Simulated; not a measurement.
## CoSi2: single-point calculation

System: CoSi2 (3 atoms in the cell).
Method: DFT, LDA, PAW with the program's default frozen-core files, scalar-relativistic, spin-polarised.

The structure derives from an entry of the Crystallography Open Database. It belongs to a series of runs on one base structure; here: free moments from the typed start, PAW files.

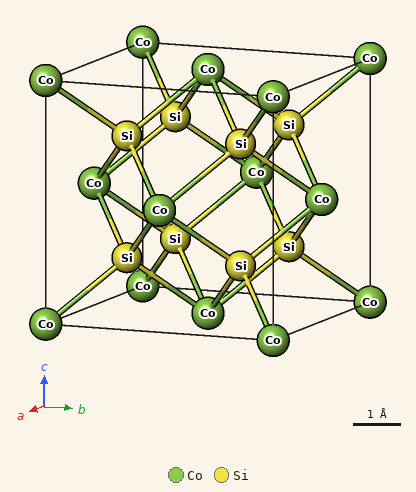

Figure 1. The structure as given in the input (ball-and-stick view of the cell 4 times as large as that of the calculation, set on its symmetry axes, seen slightly off an axis). Near neighbours in the crystal (not all of them lie inside the picture): Co has 8 Si at 2.32 Å; Si has 4 Co at 2.32 Å.

### Input file
```yaml
crystal:
  lattice:
    - [0.0, 2.678, 2.678]
    - [2.678, 0.0, 2.678]
    - [2.678, 2.678, 0.0]
  atoms:
    - { symbol: Co, position: [0.0, 0.0, 0.0], spin: 2.0 }
    - { symbol: Si, position: [0.25, 0.25, 0.25] }
    - { symbol: Si, position: [0.75, 0.75, 0.75] }
magnetization:
  spin_polarized: true
kpoints:
  mp_grid: { grid: [12, 12, 12] }
scf:
  occupations: { method: fermi_dirac, width: 0.05 }
  lower_state_search: "off"
hamiltonian:
  xc: lda
  pseudopotentials: { kind: paw }
output:
  forces: true
  stress: true
  eigenvalues: true
```

Command:
```bash
dft run input.yaml --threads 2 --pin off --max-ram 6144MiB --backend cpu --events-out ev --progress --plain --runs-dir out
```

### What the program printed
```
Engine: dft, aarch64-unknown-linux-gnu
Pseudopotentials: kind: paw
Pseudopotential: Co, paw, valence charge 17, recommended cutoff 420 eV (normal), Co.paw
Pseudopotential: Si, paw, valence charge 4, recommended cutoff 420 eV (normal), Si.paw
Functional definition: SPW92
  exchange = slater_x
  correlation = pw_c
Crystal: 3 atoms, lattice volume = 38.412 Å³
Basis set: ecut = 420 eV, 749 PW (Γ)
Bands: 18, of which v1, the nominal top of the filled ones, is band 13 counted from 1 (12 counted from 0)
Symmetry: 48 space group operations
Space group: Fm-3m (ITA 225), of the structure as read, at distance tolerance 3.4e-5 Å
Magnetic group: BNS 225.116 (UNI 1618), of the structure as read, at distance tolerance 3.4e-5 Å
k-points: 72 of 1728
Non-local potential: Co, projectors of the file, l = 0: 3, l = 1: 2, l = 2: 3, l = 3: 1
Non-local potential: Si, projectors of the file, l = 0: 2, l = 1: 2, l = 2: 2
PAW form: soft (Blöchl's): semilocal exchange-correlation on the pseudo side does not see the compensation charge
PAW frozen core: Co, regenerated for the run's functional, and the local potential with it (the file was generated under x = pbe(κ = 0.804, μ = 0.2195149727645171), c = pbe(β = 0.06672455060314922))
PAW frozen core: Si, regenerated for the run's functional, and the local potential with it (the file was generated under x = pbe(κ = 0.804, μ = 0.2195149727645171), c = pbe(β = 0.06672455060314922))
PAW one-centre angular grid: Co, 590 points (default); XC on 64 Gauss nodes
PAW one-centre angular grid: Si, 110 points (default); XC on 64 Gauss nodes
Initial density: superposition of atomic densities (chi_scale 0.1, normalization cell)
Starting moments: Σ|m| = 2 μB on 1 of 3 sites
Initial wavefunctions: pseudopotential atomic-orbital guess
Functional: x = slater, c = lda
SCF iter   1: F=—  HF=-6282.574520 eV  |F-HF|=—  |Δ(HF+E_count)|=         —  Δρ=1.65e-1 (↑5.82e-2 ↓1.65e-1)  dr2=7.40e0  dr2_m=4.04e0  M=0.274 μB ∫|m|=0.531 μB  β_m=0.30  ethr=3.10e-3  ⟨swp⟩=5.8  Hψ=13063  notcnv=0
preconditioner: auto → Kerker (q_TF=auto, 2.540 Å⁻¹)  [metal: Δε(μ)=0.063 eV  Ē_g=9.473 eV  σ=0.050 eV  W_gap=0.28  n_scr=14 (ndim 8)  ℏωp=24.7 eV  f_vac=0.000  D(μ)=1.09/eV (n_scr^D=8)]
spin=Collinear: Kerker preconditioning applied to the charge; magnetization (m = ρ↑ − ρ↓) channel mixes plain (no charge-response kernel on spin).
SCF iter   2: F=—  HF=-6282.127682 eV  |F-HF|=—  |Δ(HF+E_count)|=   4.47e-1  Δρ=1.09e-1 (↑1.09e-1 ↓5.04e-2)  dr2=1.42e0  dr2_m=1.91e0  M=0.313 μB ∫|m|=0.568 μB  β_m=0.30  ethr=3.10e-3  ⟨swp⟩=3.0  Hψ=6014  notcnv=0  defer=149
SCF iter   3: F=—  HF=-6282.015238 eV  |F-HF|=—  |Δ(HF+E_count)|=   1.12e-1  Δρ=7.06e-2 (↑5.72e-2 ↓7.06e-2)  dr2=1.11e0  dr2_m=1.31e0  M=0.222 μB ∫|m|=0.430 μB  β_m=0.30  ethr=3.10e-3  ⟨swp⟩=2.3  Hψ=5101  notcnv=0  defer=155
SCF iter   4: F=—  HF=-6281.771248 eV  |F-HF|=—  |Δ(HF+E_count)|=   2.44e-1  Δρ=5.84e-2 (↑5.84e-2 ↓3.00e-2)  dr2=3.24e-1  dr2_m=6.77e-1  M=0.223 μB ∫|m|=0.415 μB  β_m=0.30  ethr=3.10e-3  ⟨swp⟩=2.3  Hψ=4545  notcnv=0  defer=150
SCF iter   5: F=—  HF=-6281.797285 eV  |F-HF|=—  |Δ(HF+E_count)|=   2.60e-2  Δρ=4.13e-2 (↑4.13e-2 ↓3.30e-2)  dr2=4.38e-2  dr2_m=4.82e-1  M=0.161 μB ∫|m|=0.333 μB  β_m=0.30  ethr=1.30e-3  ⟨swp⟩=2.0  Hψ=4033  notcnv=0  defer=148
SCF iter   6: F=—  HF=-6281.819676 eV  |F-HF|=—  |Δ(HF+E_count)|=   2.24e-2  Δρ=3.06e-2 (↑3.06e-2 ↓3.02e-2)  dr2=1.66e-3  dr2_m=3.25e-1  M=0.121 μB ∫|m|=0.273 μB  β_m=0.30  ethr=1.75e-4  ⟨swp⟩=2.0  Hψ=4886  notcnv=0  defer=149
SCF iter   7: F=—  HF=-6281.840484 eV  |F-HF|=—  |Δ(HF+E_count)|=   2.08e-2  Δρ=2.82e-2 (↑2.18e-2 ↓2.82e-2)  dr2=1.21e-2  dr2_m=2.20e-1  M=0.091 μB ∫|m|=0.222 μB  β_m=0.30  ethr=6.63e-6  ⟨swp⟩=2.3  Hψ=4320  notcnv=0  defer=149
SCF iter   8: F=—  HF=-6281.855556 eV  |F-HF|=—  |Δ(HF+E_count)|=   1.51e-2  Δρ=2.10e-2 (↑1.94e-2 ↓2.10e-2)  dr2=8.40e-4  dr2_m=1.43e-1  M=0.072 μB ∫|m|=0.183 μB  β_m=0.30  ethr=6.63e-6  ⟨swp⟩=2.0  Hψ=4881  notcnv=0  defer=148
SCF iter   9: F=—  HF=-6281.863661 eV  |F-HF|=—  |Δ(HF+E_count)|=   8.11e-3  Δρ=1.67e-2 (↑1.60e-2 ↓1.67e-2)  dr2=2.69e-4  dr2_m=9.44e-2  M=0.057 μB ∫|m|=0.151 μB  β_m=0.30  ethr=3.36e-6  ⟨swp⟩=2.0  Hψ=4304  notcnv=0  defer=148
Mixer restart at iter 9: flushing history
spin-set hold released at iteration 9 (site moments contracting): the magnetisation degrees of freedom join the quasi-Newton model from the next iteration; the mixer history was flushed
SCF iter  10: F=—  HF=-6281.868928 eV  |F-HF|=—  |Δ(HF+E_count)|=   5.27e-3  Δρ=1.34e-2 (↑1.34e-2 ↓1.32e-2)  dr2=2.29e-5  dr2_m=6.20e-2  M=0.045 μB ∫|m|=0.124 μB  β_m=0.52  ethr=1.08e-6  ⟨swp⟩=2.1  Hψ=3695  notcnv=0  defer=148
SCF iter  11: F=—  HF=-6281.879648 eV  |F-HF|=—  |Δ(HF+E_count)|=   1.07e-2  Δρ=6.11e-3 (↑3.22e-4 ↓6.11e-3)  dr2=9.53e-3  dr2_m=3.22e-3  M=0.008 μB ∫|m|=0.031 μB  β_m=0.44  ethr=9.18e-8  ⟨swp⟩=4.0  Hψ=6751  notcnv=0  defer=148
SCF iter  12: F=—  HF=-6281.879155 eV  |F-HF|=—  |Δ(HF+E_count)|=   4.93e-4  Δρ=8.53e-4 (↑8.53e-4 ↓5.84e-4)  dr2=4.93e-4  dr2_m=3.87e-5  M=-0.002 μB ∫|m|=0.005 μB  β_m=0.56  ethr=9.18e-8  ⟨swp⟩=3.2  Hψ=6319  notcnv=0  defer=147
SCF iter  13: F=—  HF=-6281.879144 eV  |F-HF|=—  |Δ(HF+E_count)|=   1.14e-5  Δρ=3.60e-4 (↑3.60e-4 ↓2.51e-4)  dr2=8.41e-5  dr2_m=9.43e-6  M=-0.001 μB ∫|m|=0.003 μB  β_m=0.69  ethr=9.18e-8  ⟨swp⟩=2.1  Hψ=4111  notcnv=0  defer=147
SCF iter  14: F=—  HF=-6281.879150 eV  |F-HF|=—  |Δ(HF+E_count)|=   6.19e-6  Δρ=1.81e-4 (↑1.45e-4 ↓1.81e-4)  dr2=2.61e-5  dr2_m=3.90e-7  M=-0.000 μB ∫|m|=0.001 μB  β_m=0.85  ethr=9.18e-8  ⟨swp⟩=2.7  Hψ=4124  notcnv=0  defer=147
SCF iter  15: F=—  HF=-6281.879149 eV  |F-HF|=—  |Δ(HF+E_count)|=   9.56e-7  Δρ=4.62e-5 (↑3.40e-5 ↓4.62e-5)  dr2=1.44e-6  dr2_m=3.59e-8  M=-0.000 μB ∫|m|=0.000 μB  β_m=0.66  ethr=9.18e-8  ⟨swp⟩=1.1  Hψ=2465  notcnv=0  defer=147
iter 16 did not close the SCF: its close was put off for a magnetic moment that had not settled (scf_convergence_deferred on its scf_iter line)
SCF iter  16: F=-6281.879149 eV  HF=-6281.879149 eV  |F-HF|=4.31e-8  |Δ(HF+E_count)|=   9.88e-8  Δρ=8.49e-6 (↑5.58e-6 ↓8.49e-6)  dr2=4.48e-8  dr2_m=2.49e-9  M=-0.000 μB ∫|m|=0.000 μB  β_m=0.83  ethr=4.00e-10  ⟨swp⟩=8.0  Hψ=11744  notcnv=0
iter 17 did not close the SCF: its close was put off for a magnetic moment that had not settled (scf_convergence_deferred on its scf_iter line)
SCF iter  17: F=-6281.879149 eV  HF=-6281.879149 eV  |F-HF|=8.29e-10  |Δ(HF+E_count)|=   1.58e-9  Δρ=1.31e-6 (↑7.19e-7 ↓1.31e-6)  dr2=1.08e-9  dr2_m=7.60e-11  M=-0.000 μB ∫|m|=0.000 μB  β_m=0.92  ethr=1.79e-10  ⟨swp⟩=2.0  Hψ=7581  notcnv=0
SCF iter  18: F=-6281.879149 eV  HF=-6281.879149 eV  |F-HF|=5.46e-12  |Δ(HF+E_count)|=  3.64e-11  Δρ=1.56e-7 (↑9.97e-8 ↓1.56e-7)  dr2=2.62e-11  dr2_m=7.37e-13  M=-0.000 μB ∫|m|=0.000 μB  ethr=4.32e-12  ⟨swp⟩=1.0  Hψ=5869  notcnv=0
WARN: the starting moments were not kept: the SCF closed with an absolute magnetisation of 5.9e-7 μB, where they sum to 2 μB in size (1 site). That is at most 0.1 of that sum. Measured as dr2_m measures the in/out step, that magnetisation stands 3.4e-13 eV from none, at or under the dr2_threshold of 1.0e-7 eV: it is no larger than a step whose dr2_m would equal this threshold. The system may hold no moment; this SCF shows only that its start led to no more than that. To try another start: raise the starting moments (crystal.atoms[].spin, magnetization.per_species, magnetization.initial_magnetization, or on a non-collinear deck that types none of these the spinor_matrix: blocks that start its atoms; where the total moment is fixed, keep their sum and leave initial_magnetization as it is; typed ones take the place of any that the run laid by itself, positive ones on a crystal's lanthanoids without a Hubbard term where scf.initial_density.shell_occupations: [] is typed) or, if the notice of its spin-set hold's release reads "site moments contracting" or "site moments show no strong build", lengthen the hold (scf.mixing.spin_hold: { on: { confirm: 4 } }). Each may lead to a state that holds a moment. A second SCF, from the converged charge density, with the starting moments and any scf.initial_density.shell_occupations laid on it anew, would have followed, and was not run: the deck does not ask for one (magnetization.retry_lost_moments is false, the default). To let it run, set magnetization.retry_lost_moments: true and run the deck again, where that key's refused combinations let it; where memory then withholds it, that run's warning says so.
SCF 1 converged in 18 iterations: F = -6281.879149 eV  dr2 = 2.62e-11
  greatest PAW one-centre occupation: 1.001 electrons in one spin orbital (limit 2), on the Co atom at site 0 (counted from 0), in its partial waves of l = 1
```

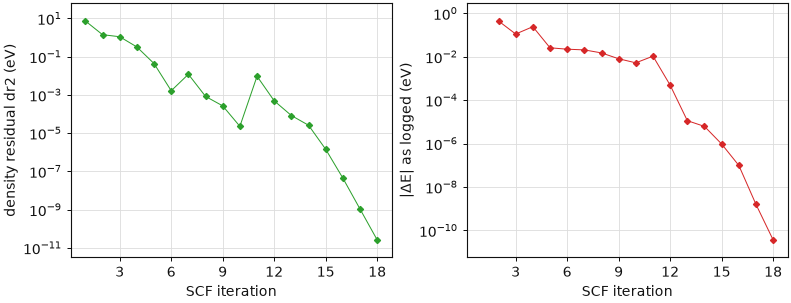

Figure 2. Convergence of the self-consistent field: density residual dr2 and size of the energy change against the SCF iteration. The residual falls unevenly and jumps up by a factor of two or more 2 times on the way down.

```
SCF converged after 18 iterations
Magnetization: -0.0000 μB (12.5000 up, 12.5000 down)
Absolute magnetization: 0.0000 μB (∫|ρ↑−ρ↓|, with the PAW one-centre terms)
Spin contamination: 0.0000 ħ² per cell (⟨S²⟩ above its minimum at these occupations)
Per-site moments (μB) at R_I (Å): [(-3.324980686283548e-7, 0.9566766129255746), (5.315856133089555e-8, 0.9566766129255748), (5.3158561328662146e-8, 0.9566766129255746)]
Free energy (F): -6281.879149 eV
Harris-Foulkes:  -6281.879149 eV  (|F-HF|=5.46e-12)
Internal energy: -6281.871488 eV  (E = F + TS)
E sigma→0 (E₀):  -6281.875318 eV
Entropy (-TS):   -0.007661 eV (-2.554 meV/atom)
Fermi energy:    12.600503 eV
--- Per-component energies (eV) ---
  E_band       = -287.084588
  E_kinetic    = 548.053841
  E_local      = -4105.672009  (includes V_loc(G=0)·N_el)
  E_nonlocal   = 509.356040
  E_hartree    = 1782.464917
  E_xc         = -272.175006
  E_vxc        = -305.517857  (∫ρ·V_xc dr)
  E_paw        = -2425.999840  (= ΣΔE_a)
  E_vpaw       = -498.234688  (= ΣTr[D̂ρ^β])
  E_aug_tail   = 0.000094  (compensation charges beyond the density's cutoff)
  E_ewald      = -2318.486437
  E_core_change = 0.586912  (= ΣΔE_core)
  E_smearing   = -0.007661  (= −TS)
  E_closure    = 0.000000  (closes the sum)
  Σ components = -6281.879149   (vs F -6281.879149, Δ=0.00e0)
--- Forces (eV/Å), atoms counted from 1 ---
  atom   1  Co    -0.00000000    -0.00000000    -0.00000000
  atom   2  Si     0.00000000     0.00000000     0.00000000
  atom   3  Si     0.00000000    -0.00000000    -0.00000000
  max |Σ_I F_I| component: 3.70e-17 eV/Å
--- Stress (GPa, compression-positive) ---
       -8.513489      -0.000000      -0.000000
       -0.000000      -8.513489       0.000000
       -0.000000       0.000000      -8.513489
  P = ⅓ Tr σ = -8.5135 GPa (-85.135 kbar)
--- Band table (eV; the first three rows and the last of 144) ---
  k-point 0 ↑: bands = ["-81.3575", "-45.0859", "-45.0859", "-45.0859", "-0.4767", "8.5183", "8.5183", "8.5183", "10.7079", "10.7079", "13.2642", "16.0478", "16.0478", "16.0478", "16.0625", "16.0625", "16.0625", "18.2370"]
  k-point 1 ↑: bands = ["-81.3574", "-45.0861", "-45.0860", "-45.0860", "-0.3712", "8.2572", "8.5561", "8.5561", "10.6761", "10.6761", "13.3637", "14.6200", "15.3034", "15.3034", "16.8218", "16.8218", "17.5656", "17.9406"]
  k-point 2 ↑: bands = ["-81.3575", "-45.0866", "-45.0860", "-45.0860", "-0.0569", "7.5660", "8.6598", "8.6598", "10.6061", "10.6061", "12.7658", "14.3250", "14.5680", "14.5680", "16.9476", "16.9476", "17.5900", "18.1987"]
  k-point 71 ↓: bands = ["-81.3574", "-45.0877", "-45.0877", "-45.0869", "4.5240", "4.5240", "6.5356", "6.6996", "10.2929", "10.2929", "10.6174", "11.1588", "11.9426", "16.2391", "16.2391", "18.4244", "19.2216", "21.9766"]
```

### Results in brief

| quantity | value |
| --- | --- |
| outcome | converged |
| space group (tolerance 0.01 Å) | Fm-3m (225) |
| electrons treated | 25 |
| free energy | −6281.8791 eV |
| Fermi energy | 12.601 eV |
| net moment of the cell | 0.00 μB |
| integrated absolute moment | 0.00 μB |
| pressure | −8.51 GPa |
| largest force (length of the vector) | under 0.001 eV/Å |
| hardware | 2 threads of Arm Neoverse V2, 24 GiB of memory available, shared host |
| wall time | 5.2 s (CPU time 9.6 s) |
| peak memory | 0.35 GiB |

### Notes

Warnings of the run: some starting moments were not kept. The cell is under a tension of 8.5 GPa at this level, so it is not at its equilibrium volume.
